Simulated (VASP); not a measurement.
# Native point defects of GaCo, part 4 of 7

Aim: formation energies of the vacancies and antisites of GaCo, in the two limits of its composition. The start is a cell from a database of measured crystal structures.

VASP 6.6.1, plane waves and PAW; the level of theory is named at each step.

So far. Step 5 (Reference Ga): The run ended after 2 ionic steps, 0.000 eV below its first step, once forces and stress met EDIFFG = -0.02. Step 5 (Reference Ga): Energy at zero smearing: -13.35085 eV.

### 6. Relaxing the defect, 53 atoms, defect Co vacancy

This step: PBEsol, spin-polarised from a ferromagnetic start; plane waves and PAW (Ga, Co) (VASP 6.6.1).

System of this step: Ga27Co26. The cell holds 53 atoms: 27 Ga and 26 Co. Cell: a = 8.521 Å, b = 8.521 Å, c = 8.521 Å, α = 90.0°, β = 90.0°, γ = 90.0°. It derives from GaCo. Nearest the centre at fractional (0.000, 0.000, 0.000): Ga27 at 2.46 Å, Ga9 at 2.46 Å, Ga21 at 2.46 Å, Ga25 at 2.46 Å, Ga19 at 2.46 Å, Ga3 at 2.46 Å, Ga7 at 2.46 Å, Ga1 at 2.46 Å.

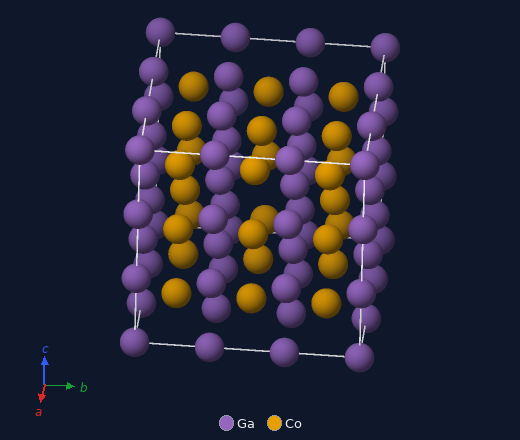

The cell of this step (gallium purple, cobalt orange). Some periodic images of atoms are drawn too.

The host is treated as a metal, since its gap is under 0.3 eV or closed. The run keeps 48 symmetry operations, which cuts the number of k-points but bars distortions that break them. The atoms relax at the host's fixed cell.

File INCAR:

```
SYSTEM = Ga27Co26
PREC = Normal
ENCUT = 300
EDIFF = 1E-05
NELM = 120
ISMEAR = 1
SIGMA = 0.2
LREAL = Auto
ALGO = Fast
GGA = PS
NBANDS = 230
ISPIN = 2
MAGMOM = 0 0 0 0 0 0 0 0 0 0 0 0 0 0 0 0 0 0 0 0 0 0 0 0 0 0 0 2 2 2 2 2 2 2 2 2 2 2 2 2 2 2 2 2 2 2 2 2 2 2 2 2 2
LASPH = .TRUE.
LMAXMIX = 4
LORBIT = 11
LWAVE = .FALSE.
LCHARG = .TRUE.
KPAR = 4
NCORE = 2
IBRION = 2
NSW = 50
ISIF = 2
EDIFFG = -0.03
POTIM = 0.4
MAXMIX = 40
ISYM = 2
```

File POSCAR:

```
Ga27Co26
1.0
    8.5214324964      0.0000000000      0.0000000000
    0.0000000000      8.5214324964      0.0000000000
    0.0000000000      0.0000000000      8.5214324964
Ga Co
27 26
Direct
    0.1666666700      0.1666666700      0.1666666700
    0.1666666700      0.1666666700      0.5000000000
    0.1666666700      0.1666666700      0.8333333300
    0.1666666700      0.5000000000      0.1666666700
    0.1666666700      0.5000000000      0.5000000000
    0.1666666700      0.5000000000      0.8333333300
    0.1666666700      0.8333333300      0.1666666700
    0.1666666700      0.8333333300      0.5000000000
    0.1666666700      0.8333333300      0.8333333300
    0.5000000000      0.1666666700      0.1666666700
    0.5000000000      0.1666666700      0.5000000000
    0.5000000000      0.1666666700      0.8333333300
    0.5000000000      0.5000000000      0.1666666700
    0.5000000000      0.5000000000      0.5000000000
    0.5000000000      0.5000000000      0.8333333300
    0.5000000000      0.8333333300      0.1666666700
    0.5000000000      0.8333333300      0.5000000000
    0.5000000000      0.8333333300      0.8333333300
    0.8333333300      0.1666666700      0.1666666700
    0.8333333300      0.1666666700      0.5000000000
    0.8333333300      0.1666666700      0.8333333300
    0.8333333300      0.5000000000      0.1666666700
    0.8333333300      0.5000000000      0.5000000000
    0.8333333300      0.5000000000      0.8333333300
    0.8333333300      0.8333333300      0.1666666700
    0.8333333300      0.8333333300      0.5000000000
    0.8333333300      0.8333333300      0.8333333300
    0.0000000000      0.0000000000      0.3333333300
    0.0000000000      0.0000000000      0.6666666700
    0.0000000000      0.3333333300      0.0000000000
    0.0000000000      0.3333333300      0.3333333300
    0.0000000000      0.3333333300      0.6666666700
    0.0000000000      0.6666666700      0.0000000000
    0.0000000000      0.6666666700      0.3333333300
    0.0000000000      0.6666666700      0.6666666700
    0.3333333300      0.0000000000      0.0000000000
    0.3333333300      0.0000000000      0.3333333300
    0.3333333300      0.0000000000      0.6666666700
    0.3333333300      0.3333333300      0.0000000000
    0.3333333300      0.3333333300      0.3333333300
    0.3333333300      0.3333333300      0.6666666700
    0.3333333300      0.6666666700      0.0000000000
    0.3333333300      0.6666666700      0.3333333300
    0.3333333300      0.6666666700      0.6666666700
    0.6666666700      0.0000000000      0.0000000000
    0.6666666700      0.0000000000      0.3333333300
    0.6666666700      0.0000000000      0.6666666700
    0.6666666700      0.3333333300      0.0000000000
    0.6666666700      0.3333333300      0.3333333300
    0.6666666700      0.3333333300      0.6666666700
    0.6666666700      0.6666666700      0.0000000000
    0.6666666700      0.6666666700      0.3333333300
    0.6666666700      0.6666666700      0.6666666700
```

File KPOINTS:

```
Automatic mesh
0
Monkhorst-Pack
3 3 3
0 0 0
```

The projector-augmented-wave data sets are Ga and Co (PBE family, release 64).

The run is started by

```sh
$ mpirun -np 8 vasp_std
```

What it wrote:

```text
[banner, memory and clock lines left out]
running    8 mpi-ranks, on    1 nodes
 distrk:  each k-point on    2 cores,    4 groups
 distr:  one band on    2 cores,    1 groups

 POSCAR found type information on POSCAR GaCo
 POSCAR found :  2 types and      53 ions
 [... a notice as in an earlier step ...]

 LDA part: xc-table for (Slater+PW92), standard interpolation
 POSCAR, INCAR and KPOINTS ok, starting setup
 FFT: planning ... GRIDC
 FFT: planning ... GRID_SOFT
 FFT: planning ... GRID
 WAVECAR not read
 entering main loop
       N       E                     dE             d eps       ncg     rms          rms(c)
DAV:   1     0.187109483610E+04    0.18711E+04   -0.86338E+04  3680   0.992E+02
DAV:   2    -0.132058116164E+03   -0.20032E+04   -0.18755E+04  3680   0.284E+02
DAV:   3    -0.325064310697E+03   -0.19301E+03   -0.16872E+03  3910   0.104E+02
DAV:   4    -0.333680802928E+03   -0.86165E+01   -0.83539E+01  4368   0.227E+01
DAV:   5    -0.333866870176E+03   -0.18607E+00   -0.18547E+00  4568   0.285E+00    0.599E+01
RMM:   6    -0.362154829429E+03   -0.28288E+02   -0.47740E+02  3680   0.705E+01    0.659E+01
RMM:   7    -0.309732470947E+03    0.52422E+02   -0.16555E+02  3680   0.453E+01    0.195E+01
RMM:   8    -0.329186541613E+03   -0.19454E+02   -0.13002E+01  3680   0.102E+01    0.599E+01
RMM:   9    -0.310323963878E+03    0.18863E+02   -0.11698E+01  3680   0.120E+01    0.837E+00
RMM:  10    -0.310747747980E+03   -0.42378E+00   -0.10034E+00  3680   0.267E+00    0.793E+00
RMM:  11    -0.310669808384E+03    0.77940E-01   -0.94292E-01  3680   0.303E+00    0.657E+00
RMM:  12    -0.310458653429E+03    0.21115E+00   -0.19619E-01  3680   0.149E+00    0.160E+00
RMM:  13    -0.310465619909E+03   -0.69665E-02   -0.39563E-02  3751   0.371E-01    0.972E-01
RMM:  14    -0.310470058217E+03   -0.44383E-02   -0.13681E-02  3831   0.284E-01    0.375E-01
RMM:  15    -0.310472191037E+03   -0.21328E-02   -0.58686E-03  3947   0.161E-01    0.227E-01
RMM:  16    -0.310473147854E+03   -0.95682E-03   -0.23202E-03  4131   0.819E-02    0.181E-01
RMM:  17    -0.310474025789E+03   -0.87794E-03   -0.15901E-03  3693   0.889E-02    0.103E-01
RMM:  18    -0.310474365620E+03   -0.33983E-03   -0.94383E-04  3680   0.572E-02    0.771E-02
RMM:  19    -0.310474491443E+03   -0.12582E-03   -0.31864E-04  3691   0.332E-02    0.606E-02
RMM:  20    -0.310474582448E+03   -0.91005E-04   -0.13387E-04  3569   0.260E-02    0.593E-02
RMM:  21    -0.310474643022E+03   -0.60574E-04   -0.74877E-05  3337   0.159E-02    0.564E-02
RMM:  22    -0.310474850401E+03   -0.20738E-03   -0.63715E-04  4618   0.566E-02    0.518E-02
RMM:  23    -0.310474975143E+03   -0.12474E-03   -0.10243E-03  4791   0.784E-02    0.394E-02
RMM:  24    -0.310475079710E+03   -0.10457E-03   -0.64186E-05  3473   0.232E-02    0.163E-02
RMM:  25    -0.310475095500E+03   -0.15789E-04   -0.18057E-05  2388   0.135E-02    0.406E-03
RMM:  26    -0.310475097310E+03   -0.18108E-05   -0.67694E-06  2165   0.736E-03
   1 F= -.31047510E+03 E0= -.31046404E+03  d E =-.310475E+03  mag=     1.6886
 curvature:   0.00 expect dE= 0.000E+00 dE for cont linesearch  0.000E+00
 trial: gam= 0.00000 g(F)=  0.142E+00 g(S)=  0.000E+00 ort = 0.000E+00 (trialstep = 0.100E+01)
 search vector abs. value=  0.142E+00
 bond charge predicted
       N       E                     dE             d eps       ncg     rms          rms(c)
DAV:   1    -0.310590862010E+03   -0.11577E+00   -0.35276E+00  3864   0.350E+00    0.811E-01
RMM:   2    -0.310591975758E+03   -0.11137E-02   -0.98561E-02  3680   0.924E-01    0.393E-01
RMM:   3    -0.310594100080E+03   -0.21243E-02   -0.17638E-02  3680   0.348E-01    0.152E-01
RMM:   4    -0.310593764501E+03    0.33558E-03   -0.62054E-03  3680   0.209E-01    0.153E-01
RMM:   5    -0.310594058936E+03   -0.29444E-03   -0.48377E-03  3680   0.219E-01    0.823E-02
RMM:   6    -0.310594376672E+03   -0.31774E-03   -0.88722E-04  3680   0.103E-01    0.384E-02
RMM:   7    -0.310594432115E+03   -0.55444E-04   -0.21694E-04  3896   0.413E-02    0.115E-02
RMM:   8    -0.310594436294E+03   -0.41784E-05   -0.65512E-05  3307   0.180E-02
   2 F= -.31059444E+03 E0= -.31058442E+03  d E =-.119339E+00  mag=     1.2819
[...]
3 F= -.31070278E+03 E0= -.31069878E+03  d E =-.227681E+00  mag=     0.0225
[...]
4 F= -.31073462E+03 E0= -.31073109E+03  d E =-.318396E-01  mag=    -0.0149
[...]
5 F= -.31074085E+03 E0= -.31073761E+03  d E =-.380713E-01  mag=    -0.0040
[...]
6 F= -.31074105E+03 E0= -.31073788E+03  d E =-.382765E-01  mag=    -0.0040
 curvature:  -1.46 expect dE=-0.177E-02 dE for cont linesearch -0.638E-06
 trial: gam= 0.03479 g(F)=  0.121E-02 g(S)=  0.000E+00 ort =-0.128E-03 (trialstep = 0.163E+01)
 search vector abs. value=  0.124E-02
 bond charge predicted
       N       E                     dE             d eps       ncg     rms          rms(c)
DAV:   1    -0.310742122063E+03   -0.10694E-02   -0.42948E-01  3808   0.113E+00    0.953E-02
RMM:   2    -0.310742261434E+03   -0.13937E-03   -0.32399E-03  3680   0.170E-01    0.959E-02
RMM:   3    -0.310742297427E+03   -0.35993E-04   -0.85437E-04  3679   0.758E-02    0.770E-02
RMM:   4    -0.310742268888E+03    0.28539E-04   -0.23057E-04  3679   0.429E-02    0.269E-02
RMM:   5    -0.310742270079E+03   -0.11907E-05   -0.12102E-04  3664   0.338E-02    0.222E-02
RMM:   6    -0.310742276783E+03   -0.67043E-05   -0.22029E-05  2278   0.144E-02
   7 F= -.31074228E+03 E0= -.31073914E+03  d E =-.122199E-02  mag=    -0.0058
 trial-energy change:   -0.001222  1 .order   -0.001136   -0.001953   -0.000319
 step:   1.8587(harm=  1.9430)  dis= 0.00424  next Energy=  -310.742300 (dE=-0.125E-02)
 reached required accuracy - stopping structural energy minimisation
```

It took 3.2 min on 8 MPI ranks of Intel Xeon 6975P-C (Granite Rapids), shared host; peak memory 3.2 GiB; 20 min of CPU time.

OUTCAR, selected parts (step 6):

```text
   k-points           NKPTS =      4   k-points in BZ     NKDIM =      4   number of bands    NBANDS=    230

   NELECT =     315.0000    total number of electrons

 E-fermi :   7.5671

 spin component 1
 k-point     1 :       0.0000    0.0000    0.0000
  band No.  band energies     occupation
    ...
    155       6.8669      1.00000
    156       6.8669      1.00000
    157       6.8837      1.00001
    158       7.4666      0.87143
    159       7.4666      0.87143
    160       7.9884     -0.00558
    161       7.9884     -0.00558
    162       7.9884     -0.00558
    163       8.0608     -0.00133
    164       8.0608     -0.00133
    ...

 k-point     2 :       0.3333    0.0000    0.0000
  band No.  band energies     occupation
    ...
    151       6.8206      1.00000
    152       6.8668      1.00000
    153       6.8720      1.00001
    154       7.2147      1.01594
    155       7.5506      0.56934
    156       7.5940      0.38744
    157       7.5940      0.38744
    158       7.6206      0.28234
    159       7.6538      0.16860
    160       7.6538      0.16860
    ...

  Total       -2.7626494     -2.7626494     -2.7626494     -0.0000000     -0.0000000      0.0000000
  in kB       -7.1531698     -7.1531698     -7.1531698     -0.0000000     -0.0000000      0.0000000
  external PRESSURE =      -7.1531698 kB  Pullay stress =       0.0000000 kB

 POSITION                                       TOTAL-FORCE (eV/Angst)
 -----------------------------------------------------------------------------------
      1.36709      1.36709      1.36709         0.002509      0.002509      0.002509
      1.42236      1.42236      4.26072        -0.000032     -0.000032     -0.000000
      1.36709      1.36709      7.15435         0.002509      0.002509     -0.002509
      1.42236      4.26072      1.42236        -0.000032      0.000000     -0.000032
      1.41149      4.26072      4.26072         0.013034     -0.000000      0.000000
      1.42236      4.26072      7.09907        -0.000032     -0.000000      0.000032
      1.36709      7.15435      1.36709         0.002509     -0.002509      0.002509
      1.42236      7.09907      4.26072        -0.000032      0.000032      0.000000
      1.36709      7.15435      7.15435         0.002509     -0.002509     -0.002509
      4.26072      1.42236      1.42236         0.000000     -0.000032     -0.000032
      4.26072      1.41149      4.26072         0.000000      0.013034     -0.000000
      4.26072      1.42236      7.09907         0.000000     -0.000032      0.000032
      4.26072      4.26072      1.41149        -0.000000     -0.000000      0.013034
      4.26072      4.26072      4.26072         0.000000      0.000000      0.000000
      4.26072      4.26072      7.10994         0.000000      0.000000     -0.013034
      4.26072      7.09907      1.42236        -0.000000      0.000032     -0.000032
      4.26072      7.10994      4.26072        -0.000000     -0.013034     -0.000000
      4.26072      7.09907      7.09907        -0.000000      0.000032      0.000032
      7.15435      1.36709      1.36709        -0.002509      0.002509      0.002509
      7.09907      1.42236      4.26072         0.000032     -0.000032     -0.000000
      7.15435      1.36709      7.15435        -0.002509      0.002509     -0.002509
      7.09907      4.26072      1.42236         0.000032      0.000000     -0.000032
      7.10994      4.26072      4.26072        -0.013034      0.000000     -0.000000
      7.09907      4.26072      7.09907         0.000032     -0.000000      0.000032
[...]
-----------------------------------------------------------------------------------
    total drift:                                0.000000      0.000000      0.000000

  FREE ENERGIE OF THE ION-ELECTRON SYSTEM (eV)
  ---------------------------------------------------
  free  energy   TOTEN  =      -310.7422767830 eV

  energy  without entropy=     -310.7328630539  energy(sigma->0) =     -310.73913887

 magnetization (x)
# of ion       s       p       d       tot
------------------------------------------
    1       -0.000  -0.000  -0.000  -0.000
    2        0.000   0.000   0.000   0.000
    3       -0.000  -0.000  -0.000  -0.000
    4        0.000   0.000   0.000   0.000
    5        0.000   0.000   0.000   0.000
    6        0.000   0.000   0.000   0.000
    7       -0.000  -0.000  -0.000  -0.000
    8        0.000   0.000   0.000   0.000
    9       -0.000  -0.000  -0.000  -0.000
   10        0.000   0.000   0.000   0.000
   11        0.000   0.000   0.000   0.000
   12        0.000   0.000   0.000   0.000
   13        0.000   0.000   0.000   0.000
   14        0.000   0.000   0.000   0.000
   15        0.000   0.000   0.000   0.000
   16        0.000   0.000   0.000   0.000
   17        0.000   0.000   0.000   0.000
   18        0.000   0.000   0.000   0.000
   19       -0.000  -0.000  -0.000  -0.000
   20        0.000   0.000   0.000   0.000
   21       -0.000  -0.000  -0.000  -0.000
   22        0.000   0.000   0.000   0.000
   23        0.000   0.000   0.000   0.000
[...]
--------------------------------------------------
tot          0.000   0.000   0.000   0.000

[... 7 parts as in an earlier step ...]

[... 11 further parts left out ...]
```

The steps of the relaxation:

| step | energy less that of the first step (eV) | largest force (eV/Å) |
| --- | --- | --- |
| 1 | 0.0000 | 0.6217 |
| 2 | -0.1193 | 0.4418 |
| 3 | -0.2277 | 0.2289 |
| 4 | -0.2595 | 0.1020 |
| 5 | -0.2658 | 0.0566 |
| 6 | -0.2660 | 0.0557 |
| 7 | -0.2672 | 0.0130 |

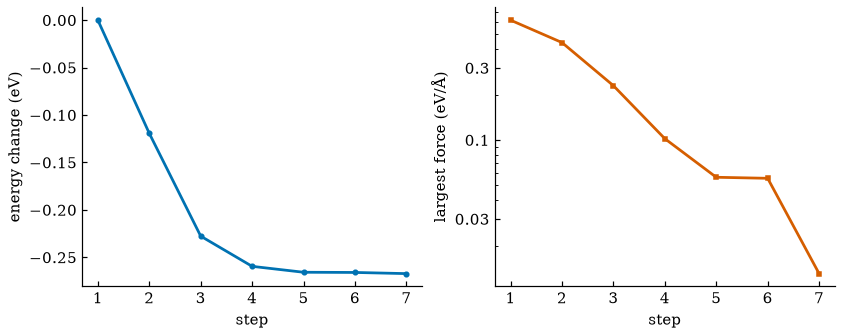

Energy and largest force along the relaxation.

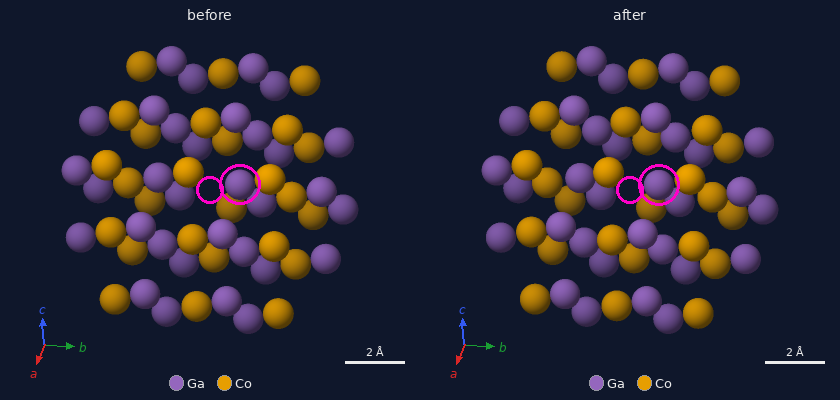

Before and after: the atoms that start within 5 Å of the centre. Ga1, which moves most, is ringed if it is among them. A ring with no atom in it marks the empty centre.

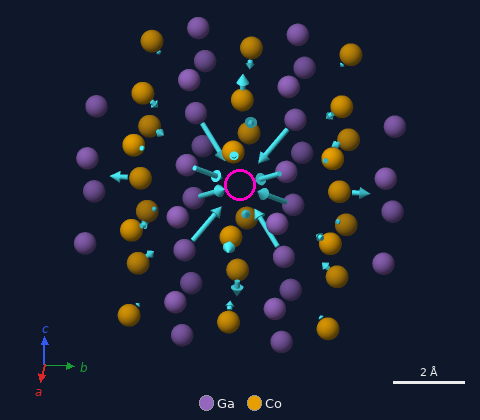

Displacements in the relaxation near the centre, exaggerated; the longest in the cell stands for 0.09 Å. A ring marks the centre wherever it is empty.

The atoms that moved most (Å):

| atom | dx | dy | dz | length |
| --- | --- | --- | --- | --- |
| Ga1 | -0.053 | -0.053 | -0.053 | 0.092 |
| Ga3 | -0.053 | -0.053 | 0.053 | 0.092 |
| Ga7 | -0.053 | 0.053 | -0.053 | 0.092 |
| Ga9 | -0.053 | 0.053 | 0.053 | 0.092 |
| Ga25 | 0.053 | 0.053 | -0.053 | 0.092 |
| Ga27 | 0.053 | 0.053 | 0.053 | 0.092 |
| Ga21 | 0.053 | -0.053 | 0.053 | 0.092 |
| Ga19 | 0.053 | -0.053 | -0.053 | 0.092 |

Numbers from this step:

| Property | Result |
| --- | --- |
| electronic cycles | 69 |
| electrons | 315 |
| free energy (TOTEN) | -310.7423 eV |
| energy at zero smearing | -310.7391 eV |
| Fermi energy | 7.567 eV |
| moment of the cell, from the last line of the log | -0.01 μB |

The spin moment in the PAW sphere vanishes on all atoms.

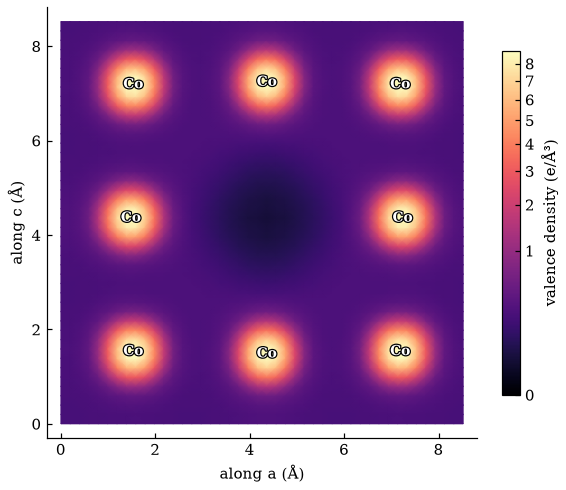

Valence density in the ac plane at fractional y = 0.000, through the centre, with atoms of Co within 0.45 Å of it. It is the smooth field of the valence electrons, not physical close to the nuclei. The colour scale is stretched toward low values.

The run ended after 7 ionic steps, 0.267 eV below its first step, once the forces on the free atoms met EDIFFG = -0.03.

The 8 first neighbours (Ga) lie 2.46 Å from the site in the perfect crystal and 2.37 Å on average after the relaxation (-3.7 %).

### 7. Energies of this defect, 53 atoms, defect vacancy, element Co

This step: point defect, PBEsol; plane waves and PAW (VASP 6.6.1).

Derived from the runs above.

Numbers from this step:

```yaml
formation_energy_of_the_neutral_defect: 0.3830 eV
host_formation_enthalpy: -0.3629 eV/atom
```

Formation energy:

| formation energy (eV) | largest move (Å) |
| --- | --- |
| 0.383 | 0.09206 |

E_f is E(defect cell) less E(perfect cell), corrected for the atoms exchanged with their references.

References, in eV an atom: Co -7.746 (crystal P6_3/mmc) and Ga -3.338 (crystal Cmce). They were run at the supercell's cutoff and functional, without U, and count each element from its own phase.

[end of part 4 of 7]

[Lines on the potential files, build, host, timing and source positions are cut from VASP's logs without a mark.]

[Logs are printed without paths, hosts, clocks, repeated set-up lines and the standing remarks that a program may print on its own settings, such as how far it seeks lower states.]

[Hosts, paths, dates, database ids (printed as entryN), source tags and the programs' standing remarks are cut or masked in the printed files.]

[Runs that stopped without an error message from VASP are left out.]

[In band tables of VASP the shares of atoms and orbitals are scaled to a sum of 1 inside the atoms' spheres.]
